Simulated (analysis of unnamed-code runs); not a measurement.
# Configuration coordinates: V_Al–H in Al₂O₃

An Al vacancy with one hydrogen atom (V_Al–H) in Al₂O₃ (R3̄c), in a supercell of 80 atoms, PBE. The upper curve is the defect before it captures an electron that waits at the conduction-band edge, the lower one after the capture. Points are runs on the straight line between the two relaxed structures, lines harmonic fits. The two panels have one scale, with a break between them.

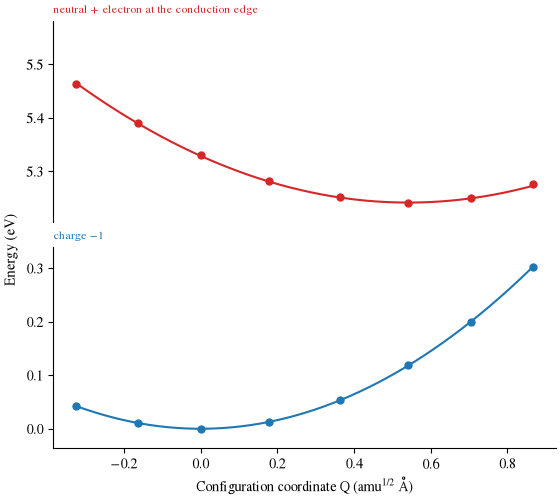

The two minima lie 0.54 amu¹ᐟ² Å apart, and the upper one is 5.24 eV higher. That 5.24 eV is the energy set free when the electron is captured; PBE makes gaps too small as a rule, so the true one is probably larger. The curves stay far apart near the minima, so no thermal barrier can be read off; the rate hangs on how far the vibrational states of the two overlap. The curvatures amount to vibrations of 58 meV below and 50 meV above; with the relaxation energies of 0.12 and 0.09 eV this gives Huang–Rhys factors of 2.0 and 1.8. One effective coordinate stands for all vibrations here.

Values given without a source come from calculations.

Measured cost of this study's runs, whether or not they are used above, all on 4 threads of Arm Neoverse V1, shared host:

| run | level | formula | atoms | charge | k-mesh | cutoff | runs | wall time |
| --- | --- | --- | --- | --- | --- | --- | --- | --- |
| relaxation of atoms | PBE, spin-polarised | Al31HO48 | 80 | -1 | 1×1×1 | 420 eV | 1 | 2.4 min |
| relaxation of atoms | PBE | Al31HO48 | 80 | 0 | 1×1×1 | 420 eV | 1 | 50 s |
| relaxation of atoms | PBE, spin-polarised | Al31HO48 | 80 | 0 | 1×1×1 | 420 eV | 1 | 3.3 min |
| write-host-input (post-processing) | PBE | Al2O3 | 10 | 0 | – | – | 2 | 0.26 to 0.33 s each |
| relaxation of atoms | PBE | Al2O3 | 10 | 0 | 2×2×2 | 420 eV | 1 | 1.3 s |
| SCF and fields at the nuclei, from a saved state | PBE, spin-polarised | Al31HO48 | 80 | -1 | 1×1×1 | 420 eV | 1 | 18 s |
| SCF, from a saved state | PBE | Al31HO48 | 80 | 0 | 1×1×1 | 420 eV | 2 | 4.7 to 10 s each |
| SCF and fields at the nuclei, from a saved state | PBE, spin-polarised | Al31HO48 | 80 | 0 | 1×1×1 | 420 eV | 1 | 20 s |
| SCF and bands | PBE | Al2O3 | 10 | 0 | 2×2×2 | 420 eV | 1 | 2.9 s |
| place-levels (post-processing) | PBE | Al31HO48 | 80 | 0 | – | – | 1 | 0.33 s |
| SCF, from a saved state | PBE, spin-polarised | Al31HO48 | 80 | 0 | 1×1×1 | 420 eV | 8 | 9.5 to 25 s each |
| SCF, from a saved state | PBE, spin-polarised | Al31HO48 | 80 | -1 | 1×1×1 | 420 eV | 8 | 7.4 to 27 s each |

Each time is that of one step. Some steps read the files of earlier runs, which need not all be listed here.
